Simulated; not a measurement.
Single-point calculation of SrTiO₃

System: SrTiO₃ (35 atoms in the cell).
Method: DFT PBE, scalar-relativistic, plane waves, PAW, no spin polarisation.

The structure derives from a Materials Project entry. It belongs to a series of runs on one base structure; here: the perfect crystal in a cell of 35 atoms. Figures and captions count atoms from 1; the log counts them from 0 in places.

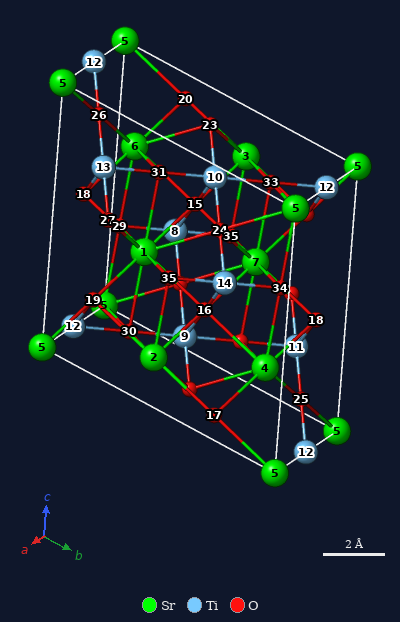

**Figure 1.** The structure (ball-and-stick view of the cell of the calculation, seen slightly off an axis; atoms are numbered from 1 in the order of the input).

## Input file
```yaml
crystal:
  lattice:
    - [3.9364351354, -3.9364351354, 3.9364351354]
    - [-7.8728702709, 0.0, 3.9364351354]
    - [0.0, -3.9364351354, -7.8728702709]
  atoms:
    - { symbol: Sr, position: [0.5714285714, 0.2857142857, 0.4285714286] }
    - { symbol: Sr, position: [0.8571428571, 0.4285714286, 0.1428571429] }
    - { symbol: Sr, position: [0.1428571429, 0.5714285714, 0.8571428571] }
    - { symbol: Sr, position: [0.7142857143, 0.8571428571, 0.2857142857] }
    - { symbol: Sr, position: [0.0, 1.0, 1.0] }
    - { symbol: Sr, position: [0.2857142857, 0.1428571429, 0.7142857143] }
    - { symbol: Sr, position: [0.4285714286, 0.7142857143, 0.5714285714] }
    - { symbol: Ti, position: [0.0714285714, 0.2857142857, 0.4285714286] }
    - { symbol: Ti, position: [0.3571428571, 0.4285714286, 0.1428571429] }
    - { symbol: Ti, position: [0.6428571429, 0.5714285714, 0.8571428571] }
    - { symbol: Ti, position: [0.2142857143, 0.8571428571, 0.2857142857] }
    - { symbol: Ti, position: [0.5, 1.0, 0.0] }
    - { symbol: Ti, position: [0.7857142857, 0.1428571429, 0.7142857143] }
    - { symbol: Ti, position: [0.9285714286, 0.7142857143, 0.5714285714] }
    - { symbol: O, position: [0.3571428571, 0.4285714286, 0.6428571429] }
    - { symbol: O, position: [0.6428571429, 0.5714285714, 0.3571428571] }
    - { symbol: O, position: [0.9285714286, 0.7142857143, 0.0714285714] }
    - { symbol: O, position: [0.5, 0.0, 0.5] }
    - { symbol: O, position: [0.7857142857, 0.1428571429, 0.2142857143] }
    - { symbol: O, position: [0.0714285714, 0.2857142857, 0.9285714286] }
    - { symbol: O, position: [0.2142857143, 0.8571428571, 0.7857142857] }
    - { symbol: O, position: [0.2142857143, 0.3571428571, 0.2857142857] }
    - { symbol: O, position: [0.5, 0.5, 0.0] }
    - { symbol: O, position: [0.7857142857, 0.6428571429, 0.7142857143] }
    - { symbol: O, position: [0.3571428571, 0.9285714286, 0.1428571429] }
    - { symbol: O, position: [0.6428571429, 0.0714285714, 0.8571428571] }
    - { symbol: O, position: [0.9285714286, 0.2142857143, 0.5714285714] }
    - { symbol: O, position: [0.0714285714, 0.7857142857, 0.4285714286] }
    - { symbol: O, position: [0.1428571429, 0.0714285714, 0.3571428571] }
    - { symbol: O, position: [0.4285714286, 0.2142857143, 0.0714285714] }
    - { symbol: O, position: [0.7142857143, 0.3571428571, 0.7857142857] }
    - { symbol: O, position: [0.2857142857, 0.6428571429, 0.2142857143] }
    - { symbol: O, position: [0.5714285714, 0.7857142857, 0.9285714286] }
    - { symbol: O, position: [0.8571428571, 0.9285714286, 0.6428571429] }
    - { symbol: O, position: [0.0, 0.5, 0.5] }
basis:
  ecutwfc: 420
  xc_grid: 2
kpoints:
  mp_grid: { grid: [3, 3, 3], shift: [0.0, 0.0, 0.0] }
hamiltonian:
  xc: pbe
scf:
  occupations: { method: gaussian, width: 0.02 }
output:
  forces: true
  stress: true
  eigenvalues: true
```

Launched with:
```bash
dft run input.yaml --threads 8 --pin off --max-ram 16384MiB --backend cpu --events-out ev --progress --plain --runs-dir out
```

## Output
```
Engine: dft, aarch64-unknown-linux-gnu
Pseudopotentials: kind: paw
Pseudopotential: Sr, paw, valence charge 10, recommended cutoff 420 eV (normal), Sr.paw
Pseudopotential: Ti, paw, valence charge 12, recommended cutoff 420 eV (normal), Ti.paw
Pseudopotential: O, paw, valence charge 6, recommended cutoff 420 eV (normal), O.paw
Functional definition: PBE
  parameter kappa = 0.804
  parameter beta = 0.06672455060314922
  exchange = pbe_x(kappa = kappa, mu = beta*pi^2/3)
  correlation = pbe_c(beta = beta)
Crystal: 35 atoms, lattice volume = 426.980 Å³
Basis set: ecut = 420 eV, 8365 PW (Γ), exchange–correlation on 96×120×120 points (8 copies of the dense FFT grid, shifted against one another)
Bands: 175, of which v1, the nominal top of the filled ones, is band 140 counted from 1 (139 counted from 0)
Symmetry: 42 space group operations
Space group: Pm-3m (ITA 221), of the structure as read, at distance tolerance 7.5e-5 Å
k-points: 6 of 27
Non-local potential: Sr, projectors of the file, l = 0: 3, l = 1: 2, l = 2: 2
Non-local potential: Ti, projectors of the file, l = 0: 3, l = 1: 2, l = 2: 3, l = 3: 1
Non-local potential: O, projectors of the file, l = 0: 2, l = 1: 2, l = 2: 1
PAW form: soft (Blöchl's): semilocal exchange-correlation on the pseudo side does not see the compensation charge
PAW one-centre angular grid: Sr, 110 points (default); XC on 64 Gauss nodes
PAW one-centre angular grid: Ti, 590 points (default); XC on 64 Gauss nodes
PAW one-centre angular grid: O, 110 points (default); XC on 64 Gauss nodes
Initial density: superposition of atomic densities (neutral atoms: chi_scale 0, normalization atom), corrected by the library's trained network
Initial wavefunctions: pseudopotential atomic-orbital guess
Functional: x = pbe(κ = 0.804, μ = 0.2195149727645171), c = pbe(β = 0.06672455060314922)
SCF iter   1: F=—  HF=-54281.407759 eV  |F-HF|=—  |Δ(HF+E_count)|=         —  Δρ=1.95e-3  dr2=8.98e-3  ethr=1.77e-3  ⟨swp⟩=7.2  Hψ=4646  notcnv=0  defer=18
preconditioner: auto → Resta (q_TF=auto, 2.543 Å⁻¹)  ε∞=5.7  [insulator: Δε(μ)=1.877 eV  Ē_g=11.997 eV  σ=0.020 eV  W_gap=1.00  n_scr=108 (ndim 8)  ℏωp=26.0 eV  f_vac=0.000  D(μ)=0.00/eV (n_scr^D=0)  ε∞_Penn≈5.7]
SCF iter   2: F=—  HF=-54281.411877 eV  |F-HF|=—  |Δ(HF+E_count)|=   4.12e-3  Δρ=9.18e-4  dr2=1.55e-3  ethr=3.21e-6  ⟨swp⟩=3.3  Hψ=2367  notcnv=0  defer=156
SCF iter   3: F=—  HF=-54281.412765 eV  |F-HF|=—  |Δ(HF+E_count)|=   8.88e-4  Δρ=1.34e-4  dr2=9.16e-5  ethr=5.52e-7  ⟨swp⟩=2.0  Hψ=1200  notcnv=0  defer=80
automatic band count: iteration 3 solves 162 bands in place of 175: the levels show a gap, and the empty bands left out lie too high to hold charge; the band table lists the bands solved (type scf.n_extra_bands for more)
SCF iter   4: F=—  HF=-54281.411864 eV  |F-HF|=—  |Δ(HF+E_count)|=   9.02e-4  Δρ=4.37e-5  dr2=1.34e-5  ethr=3.27e-8  ⟨swp⟩=2.0  Hψ=1223  notcnv=0  defer=80
SCF iter   5: F=—  HF=-54281.411862 eV  |F-HF|=—  |Δ(HF+E_count)|=   2.02e-6  Δρ=1.53e-5  dr2=5.41e-7  ethr=4.80e-9  ⟨swp⟩=2.0  Hψ=1290  notcnv=0  defer=80
SCF iter   6: F=-54281.411861 eV  HF=-54281.411861 eV  |F-HF|=6.69e-9  |Δ(HF+E_count)|=   1.75e-7  Δρ=2.58e-6  dr2=2.96e-8  ethr=3.57e-11  ⟨swp⟩=10.0  Hψ=4272  notcnv=0
SCF 1 converged in 6 iterations: F = -54281.411861 eV  dr2 = 2.96e-8
  greatest PAW one-centre occupation: 0.999 electrons in one spin orbital (limit 2), on the Ti atom at site 13 (counted from 0), in its partial waves of l = 0
```

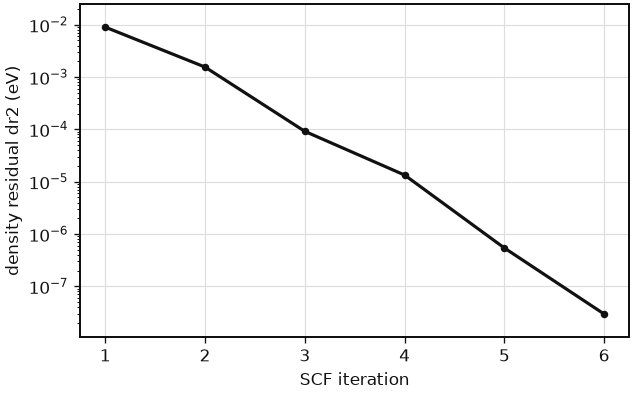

**Figure 2.** Convergence of the self-consistent field: density residual dr2 against the SCF iteration. The residual falls at every step.

```
SCF converged after 6 iterations
Free energy (F): -54281.411861 eV
Harris-Foulkes:  -54281.411861 eV  (|F-HF|=6.69e-9)
Internal energy: -54281.411861 eV  (E = F + TS)
E sigma→0 (E₀):  -54281.411861 eV
Fermi energy:    10.552397 eV
--- Per-component energies (eV) ---
  E_band       = -1527.865359
  E_kinetic    = 7320.274764
  E_local      = -16902.329911  (includes V_loc(G=0)·N_el)
  E_nonlocal   = 2434.841010
  E_hartree    = 5908.574107
  E_xc         = -3471.660570
  E_vxc        = -4000.768727  (∫ρ·V_xc dr)
  E_paw        = -29493.671120  (= ΣΔE_a)
  E_vpaw       = -2197.085167  (= ΣTr[D̂ρ^β])
  E_aug_tail   = 0.052318  (compensation charges beyond the density's cutoff)
  E_ewald      = -20077.492460
  E_smearing   = -0.000000  (= −TS)
  E_closure    = 0.000000  (closes the sum)
  Σ components = -54281.411861   (vs F -54281.411861, Δ=0.00e0)
--- Forces (eV/Å), atoms counted from 1 ---
  atom   1  Sr    -0.00000000     0.00000000     0.00000000
  atom   2  Sr    -0.00000000     0.00000000    -0.00000000
  atom   3  Sr    -0.00000000    -0.00000000    -0.00000000
  atom   4  Sr    -0.00000000     0.00000000     0.00000000
  atom   5  Sr    -0.00000000     0.00000000    -0.00000000
  atom   6  Sr    -0.00000000     0.00000000    -0.00000000
  atom   7  Sr    -0.00000000    -0.00000000     0.00000000
  atom   8  Ti     0.00000000    -0.00000000     0.00000000
  atom   9  Ti     0.00000000    -0.00000000    -0.00000000
  atom  10  Ti     0.00000000     0.00000000     0.00000000
  atom  11  Ti     0.00000000    -0.00000000     0.00000000
  atom  12  Ti     0.00000000     0.00000000     0.00000000
  atom  13  Ti    -0.00000000     0.00000000     0.00000000
  atom  14  Ti     0.00000000    -0.00000000     0.00000000
  atom  15  O     -0.00000000     0.00000000    -0.00000000
  atom  16  O      0.00000000    -0.00000000     0.00000000
  atom  17  O      0.00000000    -0.00000000    -0.00000000
  atom  18  O      0.00000000     0.00000000    -0.00000000
  atom  19  O      0.00000000    -0.00000000     0.00000000
  atom  20  O      0.00000000     0.00000000     0.00000000
  atom  21  O      0.00000000     0.00000000    -0.00000000
  atom  22  O      0.00000000     0.00000000    -0.00000000
  atom  23  O     -0.00000000    -0.00000000    -0.00000000
  atom  24  O      0.00000000     0.00000000     0.00000000
  atom  25  O     -0.00000000    -0.00000000     0.00000000
  atom  26  O     -0.00000000     0.00000000    -0.00000000
  atom  27  O     -0.00000000     0.00000000     0.00000000
  atom  28  O     -0.00000000     0.00000000    -0.00000000
  atom  29  O      0.00000000     0.00000000     0.00000000
  atom  30  O     -0.00000000     0.00000000     0.00000000
  atom  31  O      0.00000000    -0.00000000     0.00000000
  atom  32  O      0.00000000     0.00000000     0.00000000
  atom  33  O     -0.00000000     0.00000000     0.00000000
  atom  34  O     -0.00000000     0.00000000     0.00000000
  atom  35  O      0.00000000    -0.00000000     0.00000000
  max |Σ_I F_I| component: 1.77e-25 eV/Å
--- Stress (GPa, compression-positive) ---
        0.004917       0.000463      -0.000463
        0.000463       0.004917       0.000463
       -0.000463       0.000463       0.004917
  P = ⅓ Tr σ = 0.0049 GPa (0.049 kbar)
--- Band table (eV; the first three rows and the last of 6) ---
  k-point 0: bands = ["-46.8338", "-46.8319", "-46.8319", "-46.8319", "-46.8319", "-46.8319", "-46.8319", "-23.1778", "-23.1778", "-23.1778", "-23.1778", "-23.1778", "-23.1778", "-23.1298", "-23.1162", "-23.1162", "-23.1162", "-23.1162", "-23.1162", "-23.1162", "-23.0874", "-23.0874", "-23.0874", "-23.0874", "-23.0874", "-23.0874", "-23.0790", "-23.0790", "-23.0790", "-23.0530", "-23.0530", "-23.0530", "-23.0530", "-23.0530", "-23.0530", "-7.6715", "-7.3811", "-7.3811", "-7.3811", "-7.3811", "-7.3811", "-7.3811", "-6.7093", "-6.7093", "-6.7093", "-6.7093", "-6.7093", "-6.7093", "-6.7088", "-6.7088", "-6.5880", "-6.5880", "-6.5880", "-6.5880", "-6.5880", "-6.5880", "-5.1308", "-5.1308", "-5.1308", "-5.1308", "-5.1308", "-5.1308", "-5.1174", "-5.1174", "-5.1174", "-4.8548", "-4.8548", "-4.8548", "-4.8548", "-4.8548", "-4.8548", "-4.7546", "-4.7546", "-4.7546", "-4.7546", "-4.7546", "-4.7546", "5.4317", "5.4317", "5.4317", "5.4317", "5.4317", "5.4317", "5.7670", "5.7670", "5.7670", "5.7670", "5.7670", "5.7670", "6.1308", "6.1308", "6.1308", "6.1308", "6.1308", "6.1308", "6.6152", "6.6152", "6.6152", "6.6152", "6.6152", "6.6152", "6.7605", "6.7605", "6.7605", "6.7605", "6.7605", "6.7605", "6.8671", "6.8671", "6.8671", "7.5271", "7.5271", "7.5271", "7.5271", "7.5271", "7.5271", "8.4533", "8.4533", "8.4533", "8.4533", "8.4533", "8.4533", "8.5272", "8.5272", "8.5272", "8.5441", "8.5441", "8.5441", "8.5441", "8.5441", "8.5441", "9.1891", "9.1891", "9.1891", "9.1891", "9.1891", "9.1891", "9.3005", "9.3005", "9.3005", "11.5008", "11.5008", "11.5008", "12.8903", "12.8903", "12.8903", "12.8903", "12.8903", "12.8903", "13.3434", "13.3434", "13.3434", "13.3434", "13.3434", "13.3434", "13.4930", "13.4930", "13.4930", "13.4930", "13.4930", "13.4930", "13.8368"]
  k-point 1: bands = ["-46.8335", "-46.8327", "-46.8322", "-46.8322", "-46.8317", "-46.8316", "-46.8315", "-23.1847", "-23.1845", "-23.1766", "-23.1675", "-23.1609", "-23.1539", "-23.1490", "-23.1366", "-23.1315", "-23.1245", "-23.1139", "-23.1086", "-23.1041", "-23.1020", "-23.0948", "-23.0886", "-23.0862", "-23.0834", "-23.0825", "-23.0802", "-23.0753", "-23.0751", "-23.0699", "-23.0617", "-23.0506", "-23.0483", "-23.0433", "-23.0351", "-7.6638", "-7.5975", "-7.4808", "-7.4503", "-7.2082", "-7.1335", "-7.1022", "-6.8337", "-6.8236", "-6.7638", "-6.7355", "-6.7294", "-6.7273", "-6.7020", "-6.6997", "-6.6554", "-6.6371", "-6.5968", "-6.5967", "-6.5857", "-6.5314", "-5.2203", "-5.1588", "-5.1236", "-5.0987", "-5.0866", "-5.0691", "-5.0481", "-5.0343", "-4.9719", "-4.9576", "-4.9072", "-4.8913", "-4.8905", "-4.8497", "-4.8270", "-4.8218", "-4.7660", "-4.7497", "-4.7497", "-4.7356", "-4.7324", "5.2227", "5.2699", "5.3668", "5.3782", "5.5307", "5.5487", "5.5905", "5.6190", "5.7454", "5.7923", "5.8823", "5.9125", "5.9756", "6.0273", "6.1144", "6.3216", "6.4026", "6.4230", "6.4261", "6.4580", "6.5327", "6.5527", "6.6318", "6.7642", "6.7940", "6.8426", "6.8550", "6.8597", "6.8643", "6.8687", "6.8873", "6.9125", "7.0630", "7.2034", "7.3173", "7.6165", "7.8885", "7.9198", "7.9371", "7.9546", "8.1103", "8.1525", "8.1869", "8.1974", "8.2771", "8.4822", "8.4984", "8.5546", "8.5832", "8.6519", "8.6655", "8.6794", "8.7372", "8.7764", "8.8283", "8.8920", "8.9796", "9.0012", "9.0654", "9.2208", "9.2389", "9.4534", "9.5342", "11.7605", "11.9665", "12.0376", "12.3145", "12.6707", "12.7673", "12.8682", "12.9164", "13.0073", "13.1328", "13.2082", "13.2865", "13.3026", "13.3264", "13.3485", "13.3517", "13.4327", "13.5313", "13.5965", "13.6980", "13.7527", "14.0875"]
  k-point 2: bands = ["-46.8330", "-46.8330", "-46.8330", "-46.8317", "-46.8317", "-46.8317", "-46.8313", "-23.1806", "-23.1806", "-23.1806", "-23.1590", "-23.1590", "-23.1590", "-23.1476", "-23.1312", "-23.1312", "-23.1312", "-23.1221", "-23.1221", "-23.1013", "-23.1013", "-23.1013", "-23.0797", "-23.0797", "-23.0797", "-23.0788", "-23.0788", "-23.0788", "-23.0727", "-23.0727", "-23.0727", "-23.0629", "-23.0363", "-23.0363", "-23.0363", "-7.6242", "-7.6242", "-7.6242", "-7.2058", "-7.2058", "-7.2058", "-7.0439", "-6.7857", "-6.7857", "-6.7857", "-6.7614", "-6.7614", "-6.7614", "-6.6841", "-6.6841", "-6.6841", "-6.6439", "-6.6439", "-6.6439", "-6.5745", "-6.5745", "-5.1503", "-5.1503", "-5.0828", "-5.0828", "-5.0828", "-5.0686", "-5.0686", "-5.0686", "-4.9718", "-4.9718", "-4.9718", "-4.8542", "-4.8197", "-4.8197", "-4.8197", "-4.7905", "-4.7905", "-4.7905", "-4.7590", "-4.7590", "-4.7590", "5.3142", "5.3142", "5.3142", "5.3747", "5.3747", "5.3747", "5.5211", "5.7211", "5.7211", "5.7211", "6.0006", "6.0006", "6.0641", "6.0641", "6.0641", "6.1300", "6.3170", "6.3170", "6.5250", "6.5250", "6.5250", "6.7615", "6.7615", "6.7615", "6.7976", "6.7976", "6.7976", "6.8221", "6.8221", "6.8221", "7.0632", "7.0632", "7.0632", "7.6409", "7.6409", "7.6409", "7.7105", "7.7105", "7.7105", "8.0843", "8.0843", "8.0843", "8.2761", "8.2761", "8.2761", "8.3437", "8.3437", "8.3437", "8.4778", "8.4778", "8.4778", "8.7385", "8.7385", "8.7385", "8.8377", "8.8377", "8.8377", "9.0611", "9.0611", "9.3515", "9.4657", "9.4657", "9.4657", "12.2226", "12.2226", "12.2226", "12.4966", "12.4966", "12.4966", "12.6672", "12.6672", "12.6672", "13.1954", "13.1954", "13.1954", "13.3790", "13.3790", "13.3790", "13.4638", "13.5031", "13.5031", "13.6977", "13.6977", "13.6977", "14.4029"]
  k-point 5: bands = ["-46.8331", "-46.8326", "-46.8324", "-46.8323", "-46.8322", "-46.8320", "-46.8307", "-23.2050", "-23.2043", "-23.1832", "-23.1814", "-23.1766", "-23.1730", "-23.1377", "-23.1337", "-23.1282", "-23.1245", "-23.1151", "-23.1095", "-23.0984", "-23.0976", "-23.0939", "-23.0903", "-23.0824", "-23.0803", "-23.0792", "-23.0773", "-23.0771", "-23.0751", "-23.0533", "-23.0483", "-23.0394", "-23.0375", "-23.0355", "-23.0325", "-7.6873", "-7.6641", "-7.6577", "-7.4503", "-7.4439", "-7.4348", "-6.8236", "-6.7323", "-6.7159", "-6.6997", "-6.6613", "-6.6579", "-6.6545", "-6.6432", "-6.6218", "-6.5968", "-6.5964", "-6.5919", "-6.5841", "-6.4929", "-6.4279", "-5.3241", "-5.2274", "-5.1820", "-5.1014", "-5.0933", "-5.0920", "-5.0880", "-5.0751", "-5.0481", "-5.0124", "-4.9856", "-4.9561", "-4.9334", "-4.8339", "-4.8279", "-4.8218", "-4.7497", "-4.7406", "-4.7252", "-4.6785", "-4.6613", "5.2238", "5.3825", "5.4731", "5.5307", "5.5994", "5.6342", "5.6690", "5.7392", "5.7824", "5.8997", "5.9125", "5.9756", "6.0702", "6.1121", "6.1144", "6.1382", "6.1521", "6.2964", "6.4180", "6.5289", "6.5706", "6.6365", "6.6753", "6.7871", "6.7877", "6.8120", "6.8288", "6.8434", "6.8550", "6.8555", "6.9070", "7.0651", "7.1459", "7.2034", "7.2800", "7.3108", "7.7127", "7.8329", "7.8757", "7.9198", "8.0627", "8.1668", "8.1974", "8.2012", "8.2771", "8.3120", "8.3902", "8.4185", "8.5407", "8.5530", "8.5648", "8.6703", "8.7000", "8.7209", "8.7559", "8.7689", "8.8503", "9.0050", "9.1925", "9.2208", "9.4426", "9.4727", "9.6039", "11.9946", "12.1389", "12.2849", "12.4780", "12.5631", "12.7529", "12.8165", "12.9164", "12.9328", "13.0073", "13.0195", "13.1508", "13.1714", "13.2720", "13.3285", "13.3485", "13.3682", "13.5294", "13.8291", "13.8637", "13.9203", "14.2685"]
```

## Results in brief

- outcome: converged
- space group (tolerance 0.01 Å): Pm-3m (221)
- electrons treated: 280
- free energy: −54281.4119 eV
- Fermi energy: 10.552 eV
- gap on the k-point mesh: 1.90 eV
- pressure: 0.00 GPa
- largest force (length of the vector): under 0.001 eV/Å
- hardware: 8 threads of Arm Neoverse V1, 24 GiB of memory available, shared host
- wall time: 4.7 s (CPU time 35 s)
- peak memory: 2.2 GiB
